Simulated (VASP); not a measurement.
# PbAu2: energy above the lowest point against volume scale, fitted and tested on a withheld row

The database entry behind the starting cell is an old determination (1934), so it need not match the best structure at ambient conditions.

System: PbAu2, 2 Pb and 4 Au in the cell, space group Fd-3m. From the study “PbAu2: structure and properties in VASP”.

Method: PBEsol; plane waves and PAW (Pb_d, Au) (VASP 6.6.1). Settings shared by all rows: PAW datasets (Pb_d, Au), PAW release PBE 64, 4×4×4 k-mesh, ENCUT 400 eV, ISMEAR 1, SIGMA 0.2 eV. Spin-orbit coupling is left out, and with elements this heavy it would split and shift bands near the edges, and it can change the kind of a small gap. The k-sampling is coarse for a metal, so the Fermi level, pressures and the shape of the cell carry errors. No search among competing phases was made, and a listed structure need not be the one stable at ambient conditions. All values are for a static lattice at zero temperature.

Computed values, one withheld:

| volume scale | energy above the lowest point (meV/atom) |
| --- | --- |
| 0.94 | 30.04 |
| 0.96 | 12.77 |
| 0.98 | 3.06 |
| 1 | 0.00 |
| 1.02 | 2.53 |
| 1.04 | ? |
| 1.06 | 21.60 |

Q: Fit the rows given and predict the energy above the lowest point at volume scale = 1.04.

**Law.** Energy against volume follows the Birch–Murnaghan form, which is a polynomial in the Eulerian strain: third order, a cubic in t = (V/1)^(−2/3) − 1. In symbols, E = c0 + c1 t + c2 t² + c3 t³, with energy above the lowest point in meV/atom.

**Fit.** Least squares on 6 rows gives c0 = -0.021994, c1 = 9.8608, c2 = 15896.1 and c3 = 19512.2.

| volume scale | t | computed | fit | computed − fit |
| --- | --- | --- | --- | --- |
| 0.94 | 0.042113 | 30.04 | 30.042 | -0.002 |
| 0.96 | 0.027588 | 12.77 | 12.759 | 0.011 |
| 0.98 | 0.01356 | 3.06 | 3.083 | -0.023 |
| 1 | 0 | 0.00 | -0.022 | 0.022 |
| 1.02 | -0.013115 | 2.53 | 2.539 | -0.009 |
| 1.06 | -0.038101 | 21.60 | 21.599 | 0.001 |

The slope vanishes at t = -3.10e-4, so the minimum lies at V = 1 × (1 + t)^(−3/2) = 1.

**Prediction.** At volume scale = 1.04, t = -0.025808, so the law predicts 9.976 meV/atom. The computed value is 9.99 meV/atom, 0.014 above the prediction. The row lies between fitted rows, so this is an interpolation. The miss is about equal to the rms residual of the fit, 0.014.

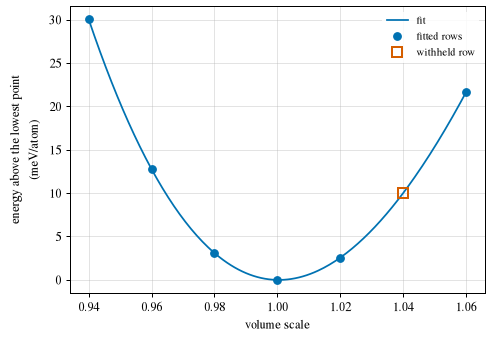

The rows, the fitted law and the withheld row.

Wall times in the study that this comes from, which may hold more runs than are used here (VASP, SCF, PBEsol, PbAu2, 6 atoms, k-mesh 4×4×4, cutoff 400 eV): 7 runs, 11 to 15 s each, on 4 MPI ranks of Intel Xeon Platinum 8259CL at 2.50GHz (Skylake/Cascade Lake), shared host.

[Hosts, paths, dates, database ids (printed as entryN), source tags and the programs' standing remarks are cut or masked in the printed files.]

[A measured line is paired with the nearest computed mode of its activity, which favours agreement.]

[In band tables of VASP the shares of atoms and orbitals are scaled to a sum of 1 inside the atoms' spheres.]
